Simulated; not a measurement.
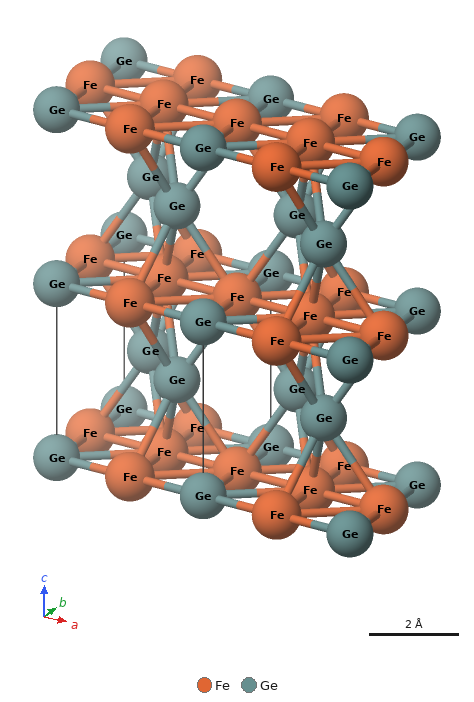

*The structure as given in the input (ball-and-stick view of the cell of the calculation, repeated 2 × 1 × 2, seen slightly off an axis).*

Single-point calculation of FeGe

FeGe (P6/mmm, 6 atoms in the cell), computed with DFT, PBE, plane waves, PAW, spin-polarised.

The structure derives from a Materials Project entry. Figures and captions count atoms from 1; the log counts them from 0 in places.

Input
```yaml
crystal:
  lattice:
    - [4.9590838006, 0.0, 0.0]
    - [-2.4795419003, 4.2946925508, 0.0]
    - [0.0, 0.0, 4.0542147581]
  atoms:
    - { symbol: Fe, position: [0.5, 0.0, 0.0], spin: 1.69 }
    - { symbol: Fe, position: [0.5, 0.5, 0.0], spin: 1.69 }
    - { symbol: Fe, position: [0.0, 0.5, 0.0], spin: 1.69 }
    - { symbol: Ge, position: [0.0, 0.0, 0.0] }
    - { symbol: Ge, position: [0.3333333333, 0.6666666667, 0.5] }
    - { symbol: Ge, position: [0.6666666667, 0.3333333333, 0.5] }
basis:
  ecutwfc: 420
kpoints:
  mp_grid: { grid: [12, 12, 10] }
hamiltonian:
  xc: pbe
scf:
  occupations: { method: gaussian, width: 0.1 }
  algorithm: density_mixing
output:
  forces: true
  eigenvalues: true
  stress: true
magnetization:
  spin_polarized: true
```

Run on 1 thread of Intel Xeon (Granite Rapids), 192 GiB of memory available, shared host.

Launched with:
```bash
dft run input.yaml --threads 1 --pin off --max-ram 2560MiB --backend cpu --events-out ev --progress --plain --runs-dir out
```

What the program printed
```
Engine: dft, x86_64-unknown-linux-gnu
Pseudopotentials: kind: paw
Pseudopotential: Fe, paw, valence charge 16, recommended cutoff 420 eV (normal), Fe.paw
Pseudopotential: Ge, paw, valence charge 14, recommended cutoff 420 eV (normal), Ge.paw
Functional definition: PBE
  parameter kappa = 0.804
  parameter beta = 0.06672455060314922
  exchange = pbe_x(kappa = kappa, mu = beta*pi^2/3)
  correlation = pbe_c(beta = beta)
Crystal: 6 atoms, lattice volume = 86.346 Å³
Basis set: ecut = 420 eV, 1675 PW (Γ), exchange–correlation on 72×72×60 points (8 copies of the dense FFT grid, shifted against one another)
Bands: 58, of which v1, the nominal top of the filled ones, is band 45 counted from 1 (44 counted from 0)
Symmetry: 24 space group operations
Space group: P6/mmm (ITA 191), of the structure as read, at distance tolerance 4.4e-5 Å
Magnetic group: BNS 191.233 (UNI 1463), of the structure as read, at distance tolerance 4.4e-5 Å
k-points: 114 of 1440
Non-local potential: Fe, projectors of the file, l = 0: 3, l = 1: 2, l = 2: 3, l = 3: 1
Non-local potential: Ge, projectors of the file, l = 0: 2, l = 1: 2, l = 2: 3, l = 3: 1
PAW form: soft (Blöchl's): semilocal exchange-correlation on the pseudo side does not see the compensation charge
PAW one-centre angular grid: Fe, 590 points (default); XC on 64 Gauss nodes
PAW one-centre angular grid: Ge, 590 points (default); XC on 64 Gauss nodes
Initial density: superposition of atomic densities (chi_scale 0.1, normalization cell)
Starting moments: Σ|m| = 5.07 μB on 3 of 6 sites
Initial wavefunctions: pseudopotential atomic-orbital guess
Functional: x = pbe(κ = 0.804, μ = 0.2195149727645171), c = pbe(β = 0.06672455060314922)
SCF iter   1: F=—  HF=-26324.631157 eV  |F-HF|=—  |Δ(HF+E_count)|=         —  Δρ=3.60e-2 (↑3.60e-2 ↓3.34e-2)  dr2=3.60e0  dr2_m=1.84e-1  M=4.076 μB ∫|m|=4.661 μB  β_m=0.30  ethr=3.10e-3  ⟨swp⟩=6.1  Hψ=45218  notcnv=0  defer=83
Mixer restart at iter 1: flushing history
preconditioner: auto → Kerker (q_TF=auto, 2.747 Å⁻¹)  [metal: Δε(μ)=0.003 eV  Ē_g=16.711 eV  σ=0.100 eV  W_gap=0.02  n_scr=26 (ndim 8)  ℏωp=32.5 eV  f_vac=0.000  D(μ)=3.56/eV (n_scr^D=26)]
spin=Collinear: Kerker preconditioning applied to the charge; magnetization (m = ρ↑ − ρ↓) channel mixes plain (no charge-response kernel on spin).
SCF iter   2: F=—  HF=-26324.893139 eV  |F-HF|=—  |Δ(HF+E_count)|=   2.62e-1  Δρ=2.35e-2 (↑2.06e-2 ↓2.35e-2)  dr2=3.10e0  dr2_m=9.44e-2  M=4.032 μB ∫|m|=4.654 μB  β_m=0.49  ethr=3.10e-3  ⟨swp⟩=2.0  Hψ=17043  notcnv=0  defer=1010
SCF iter   3: F=—  HF=-26326.610239 eV  |F-HF|=—  |Δ(HF+E_count)|=    1.72e0  Δρ=2.00e-2 (↑1.52e-2 ↓2.00e-2)  dr2=2.75e0  dr2_m=3.60e-2  M=3.945 μB ∫|m|=4.578 μB  β_m=0.66  ethr=3.10e-3  ⟨swp⟩=2.0  Hψ=14962  notcnv=0  defer=1031
SCF iter   4: F=—  HF=-26327.194626 eV  |F-HF|=—  |Δ(HF+E_count)|=   5.84e-1  Δρ=7.05e-3 (↑7.05e-3 ↓6.78e-3)  dr2=5.53e-1  dr2_m=4.19e-4  M=3.804 μB ∫|m|=4.461 μB  β_m=0.74  ethr=3.05e-3  ⟨swp⟩=2.7  Hψ=20638  notcnv=0  defer=939
SCF iter   5: F=—  HF=-26326.907948 eV  |F-HF|=—  |Δ(HF+E_count)|=   2.87e-1  Δρ=1.93e-2 (↑6.81e-3 ↓1.93e-2)  dr2=5.26e-1  dr2_m=3.84e-2  M=4.032 μB ∫|m|=4.648 μB  β_m=0.87  ethr=6.14e-4  ⟨swp⟩=2.5  Hψ=20943  notcnv=0  defer=939
SCF iter   6: F=—  HF=-26327.125091 eV  |F-HF|=—  |Δ(HF+E_count)|=   2.17e-1  Δρ=1.19e-2 (↑5.06e-3 ↓1.19e-2)  dr2=2.32e-1  dr2_m=1.15e-2  M=4.118 μB ∫|m|=4.739 μB  β_m=0.94  ethr=5.85e-4  ⟨swp⟩=2.7  Hψ=21777  notcnv=0  defer=947
SCF iter   7: F=—  HF=-26327.146544 eV  |F-HF|=—  |Δ(HF+E_count)|=         —  Δρ=4.68e-3 (↑2.00e-3 ↓4.68e-3)  dr2=3.53e-2  dr2_m=1.98e-3  M=4.123 μB ∫|m|=4.773 μB  β_m=0.94  ethr=2.58e-4  ⟨swp⟩=2.0  Hψ=23866  notcnv=0  defer=978
Mixer restart at iter 7: flushing history
SCF iter   8: F=—  HF=-26327.150237 eV  |F-HF|=—  |Δ(HF+E_count)|=   3.69e-3  Δρ=5.44e-3 (↑5.44e-3 ↓3.89e-3)  dr2=4.45e-2  dr2_m=5.05e-4  M=4.121 μB ∫|m|=4.760 μB  β_m=0.65  ethr=3.92e-5  ⟨swp⟩=2.0  Hψ=26101  notcnv=0  defer=943
SCF iter   9: F=—  HF=-26327.139557 eV  |F-HF|=—  |Δ(HF+E_count)|=   1.07e-2  Δρ=1.13e-3 (↑1.13e-3 ↓7.68e-4)  dr2=2.80e-3  dr2_m=4.14e-5  M=4.123 μB ∫|m|=4.768 μB  β_m=0.85  ethr=3.92e-5  ⟨swp⟩=2.0  Hψ=23125  notcnv=0  defer=943
SCF iter  10: F=—  HF=-26327.139733 eV  |F-HF|=—  |Δ(HF+E_count)|=   1.76e-4  Δρ=6.80e-4 (↑5.49e-4 ↓6.80e-4)  dr2=1.26e-3  dr2_m=6.58e-6  M=4.130 μB ∫|m|=4.775 μB  β_m=0.84  ethr=3.11e-6  ⟨swp⟩=2.6  Hψ=21654  notcnv=0  defer=940
SCF iter  11: F=—  HF=-26327.139737 eV  |F-HF|=—  |Δ(HF+E_count)|=   3.64e-6  Δρ=2.40e-4 (↑1.90e-4 ↓2.40e-4)  dr2=1.89e-4  dr2_m=9.41e-6  M=4.133 μB ∫|m|=4.778 μB  β_m=0.85  ethr=1.40e-6  ⟨swp⟩=2.0  Hψ=20776  notcnv=0  defer=938
SCF iter  12: F=—  HF=-26327.139748 eV  |F-HF|=—  |Δ(HF+E_count)|=   1.06e-5  Δρ=1.86e-4 (↑1.86e-4 ↓1.75e-4)  dr2=9.72e-5  dr2_m=1.47e-7  M=4.136 μB ∫|m|=4.781 μB  β_m=0.92  ethr=2.10e-7  ⟨swp⟩=2.0  Hψ=20794  notcnv=0  defer=938
SCF iter  13: F=—  HF=-26327.139760 eV  |F-HF|=—  |Δ(HF+E_count)|=   1.18e-5  Δρ=3.38e-5 (↑3.23e-5 ↓3.38e-5)  dr2=5.18e-6  dr2_m=8.79e-9  M=4.136 μB ∫|m|=4.780 μB  β_m=0.96  ethr=1.08e-7  ⟨swp⟩=2.0  Hψ=17029  notcnv=0  defer=938
SCF iter  14: F=—  HF=-26327.139759 eV  |F-HF|=—  |Δ(HF+E_count)|=   3.48e-7  Δρ=8.24e-6 (↑4.53e-6 ↓8.24e-6)  dr2=1.61e-7  dr2_m=9.47e-9  M=4.136 μB ∫|m|=4.781 μB  β_m=0.98  ethr=5.76e-9  ⟨swp⟩=2.0  Hψ=16536  notcnv=0  defer=938
SCF iter  15: F=-26327.139759 eV  HF=-26327.139759 eV  |F-HF|=2.38e-8  |Δ(HF+E_count)|=   5.06e-8  Δρ=2.04e-6 (↑1.77e-6 ↓2.04e-6)  dr2=1.56e-8  dr2_m=1.53e-10  M=4.136 μB ∫|m|=4.781 μB  ethr=1.11e-10  ⟨swp⟩=8.5  Hψ=56623  notcnv=0
SCF 1 converged in 15 iterations: F = -26327.139759 eV  dr2 = 1.56e-8
  greatest PAW one-centre occupation: 1.001 electrons in one spin orbital (limit 2), on the Fe atom at site 0 (counted from 0), in its partial waves of l = 1
```

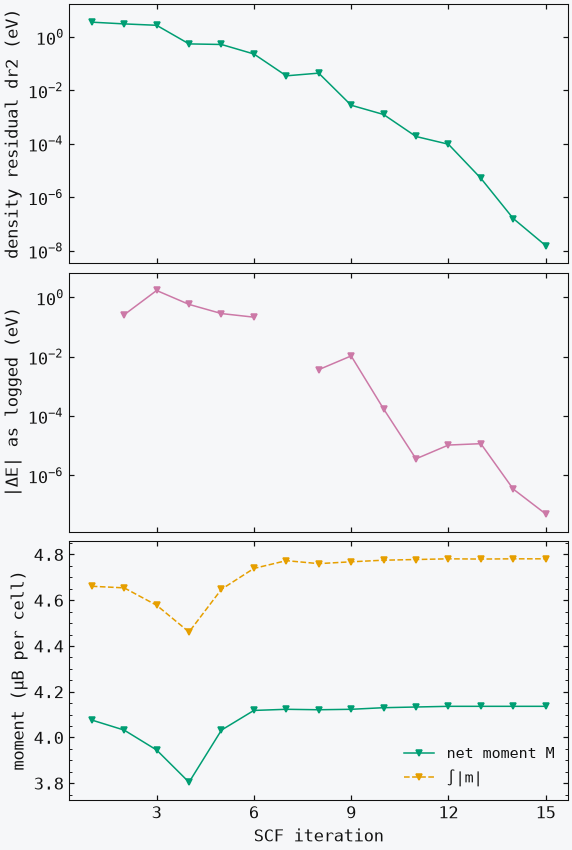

*Convergence of the self-consistent field: density residual dr2, size of the energy change and magnetic moment against the SCF iteration.*

The residual falls almost steadily, with no more than small rises. The net moment starts and ends at 4.1 μB per cell.

```
SCF converged after 15 iterations
Magnetization: 4.1364 μB (47.0682 up, 42.9318 down)
Absolute magnetization: 4.7831 μB (∫|ρ↑−ρ↓|, with the PAW one-centre terms)
Spin contamination: 0.1157 ħ² per cell (⟨S²⟩ above its minimum at these occupations)
Per-site moments (μB) at R_I (Å): [(1.4591966415837083, 1.0228110338719063), (1.4591966415837105, 1.0228110338719063), (1.459196641583711, 1.0228110338719063), (-0.06695448508831026, 1.0228110338719063), (-0.042562690822834134, 1.0236767699733957), (-0.04256269082283443, 1.0236767699733957)]
Free energy (F): -26327.139759 eV
Harris-Foulkes:  -26327.139759 eV  (|F-HF|=2.38e-8)
Internal energy: -26327.119010 eV  (E = F + TS)
E sigma→0 (E₀):  -26327.129385 eV
Entropy (-TS):   -0.020749 eV (-3.458 meV/atom)
Fermi energy:    14.895417 eV
--- Per-component energies (eV) ---
  E_band       = -1021.485686
  E_kinetic    = 1398.125888
  E_local      = -14182.480972  (includes V_loc(G=0)·N_el)
  E_nonlocal   = 1907.337125
  E_hartree    = 6172.164955
  E_xc         = -584.005229
  E_vxc        = -654.401692  (∫ρ·V_xc dr)
  E_paw        = -10157.925798  (= ΣΔE_a)
  E_vpaw       = -1834.405482  (= ΣTr[D̂ρ^β])
  E_aug_tail   = 0.003544  (compensation charges beyond the density's cutoff)
  E_ewald      = -10880.338522
  E_smearing   = -0.020749  (= −TS)
  E_closure    = 0.000000  (closes the sum)
  Σ components = -26327.139759   (vs F -26327.139759, Δ=0.00e0)
--- Forces (eV/Å), atoms counted from 1 ---
  atom   1  Fe    -0.00000000     0.00000000     0.00000000
  atom   2  Fe     0.00000000    -0.00000000     0.00000000
  atom   3  Fe     0.00000000     0.00000000     0.00000000
  atom   4  Ge     0.00000000     0.00000000     0.00000000
  atom   5  Ge    -0.00000000    -0.00000000     0.00000000
  atom   6  Ge    -0.00000000     0.00000000    -0.00000000
  max |Σ_I F_I| component: 2.78e-17 eV/Å
--- Stress (GPa, compression-positive) ---
        0.001332       0.000000      -0.000000
        0.000000       0.001332      -0.000000
       -0.000000      -0.000000      -0.000155
  P = ⅓ Tr σ = 0.0008 GPa (0.008 kbar)
--- Band table (eV; the first three rows and the last of 228) ---
  k-point 0 ↑: bands = ["-73.0571", "-73.0099", "-73.0099", "-39.3863", "-39.2096", "-39.2096", "-39.0629", "-39.0197", "-39.0197", "-39.0196", "-39.0168", "-39.0168", "-10.0967", "-10.0226", "-10.0226", "-9.9272", "-9.9272", "-9.9015", "-9.9015", "-9.8820", "-9.8820", "-9.8506", "-9.8506", "-9.8400", "-9.8222", "-9.8222", "-9.7807", "2.3028", "6.3024", "8.3197", "9.8627", "10.0763", "10.0763", "10.3305", "11.6633", "11.7207", "11.7207", "11.8380", "11.8380", "12.0456", "12.0456", "13.3729", "13.3729", "13.6097", "13.6403", "13.6403", "14.7249", "15.1608", "16.2088", "16.2088", "17.6942", "18.1131", "19.2155", "19.2155", "20.3264", "21.1466", "21.8875", "21.8875"]
  k-point 1 ↑: bands = ["-73.0571", "-73.0099", "-73.0099", "-39.3863", "-39.2097", "-39.2097", "-39.0630", "-39.0198", "-39.0198", "-39.0196", "-39.0168", "-39.0168", "-10.0963", "-10.0228", "-10.0228", "-9.9270", "-9.9270", "-9.9020", "-9.9020", "-9.8819", "-9.8819", "-9.8510", "-9.8510", "-9.8390", "-9.8219", "-9.8219", "-9.7809", "2.3911", "6.2567", "8.1528", "10.0329", "10.1345", "10.1718", "10.1718", "11.6890", "11.6890", "11.7085", "11.7279", "11.7279", "12.2243", "12.2243", "13.3733", "13.3733", "13.6056", "13.6326", "13.6326", "14.7647", "15.1608", "16.0233", "16.0233", "17.3807", "18.5487", "19.0796", "19.0796", "19.1603", "21.4320", "21.4320", "22.4077"]
  k-point 2 ↑: bands = ["-73.0571", "-73.0099", "-73.0099", "-39.3861", "-39.2097", "-39.2097", "-39.0634", "-39.0199", "-39.0199", "-39.0196", "-39.0168", "-39.0168", "-10.0954", "-10.0233", "-10.0233", "-9.9265", "-9.9265", "-9.9034", "-9.9034", "-9.8816", "-9.8816", "-9.8519", "-9.8519", "-9.8364", "-9.8210", "-9.8210", "-9.7814", "2.6525", "6.0817", "7.8456", "9.4339", "10.4476", "10.4476", "10.7516", "11.5066", "11.5066", "11.7541", "11.7541", "11.7742", "12.4892", "12.4892", "13.3742", "13.3742", "13.5950", "13.6128", "13.6128", "14.7907", "15.1609", "15.4901", "15.4901", "16.7323", "17.7723", "18.7324", "18.7324", "19.7318", "20.7521", "20.7521", "24.0695"]
  k-point 113 ↓: bands = ["-71.3573", "-71.3573", "-71.3324", "-37.5893", "-37.5893", "-37.5482", "-37.4565", "-37.4565", "-37.4074", "-37.4074", "-37.4019", "-37.3837", "-10.0980", "-10.0376", "-10.0376", "-9.9679", "-9.9206", "-9.9206", "-9.9143", "-9.9143", "-9.8754", "-9.8541", "-9.8504", "-9.8504", "-9.8263", "-9.8110", "-9.8110", "5.5437", "5.5437", "5.9038", "8.8869", "8.8869", "9.3107", "11.8056", "11.8056", "12.6888", "12.6888", "12.7485", "13.5756", "13.5756", "14.2742", "14.2743", "14.2743", "14.6373", "14.6409", "14.8935", "14.8935", "15.6944", "16.2949", "18.2725", "18.2725", "18.9450", "18.9450", "20.0112", "21.7487", "24.7898", "25.0339", "25.0339"]
```

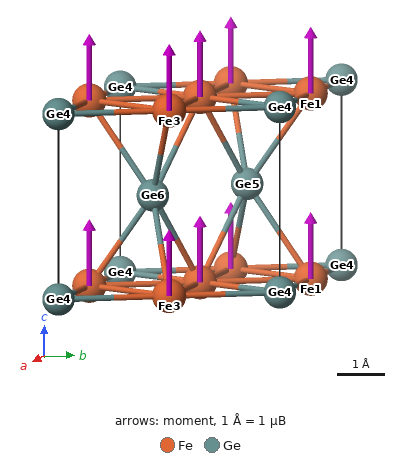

*Magnetic moments of the sites as pink arrows (ball-and-stick view of the cell of the calculation, seen slightly off an axis; atoms are numbered from 1 in the order of the input); small moments hardly show. The run is collinear, so the axis drawn is arbitrary.*

Site moments: all 3 Fe atoms (1.46 μB); Ge4 (−0.07 μB). They are counted near the atoms and needn't add up to the moment of the cell.

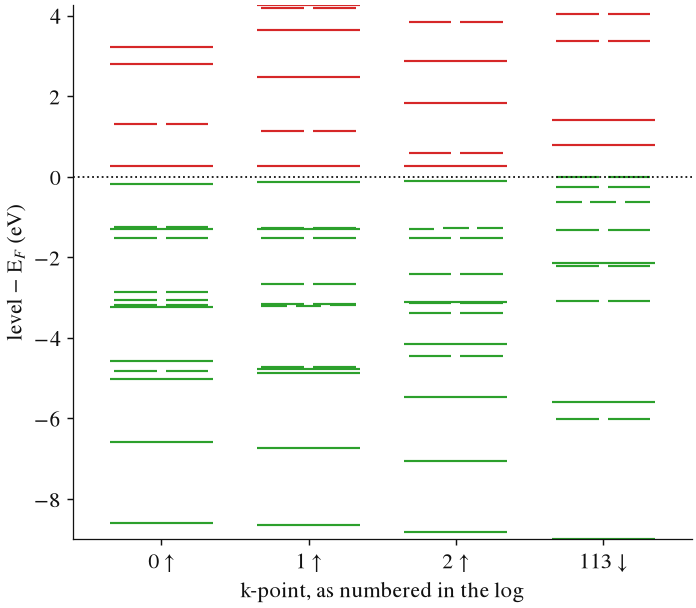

*Kohn–Sham levels near the Fermi level (dotted) at the few k-points that the log prints; levels within 0.02 eV of each other stand side by side.*

The system is metallic on the full mesh.

Key numbers

```csv
quantity,value
outcome,converged
space group (tolerance 0.01 Å),P6/mmm (191)
electrons treated,90
free energy,−26327.1398 eV
Fermi energy,14.895 eV
gap on the k-point mesh,none (metallic)
net moment of the cell,4.14 μB
integrated absolute moment,4.78 μB
pressure,0.00 GPa
largest force (length of the vector),under 0.001 eV/Å
wall time,54 s
peak memory,1 GiB
```

Notes

Settings chosen away from the usual ones: scf.algorithm set to density_mixing.
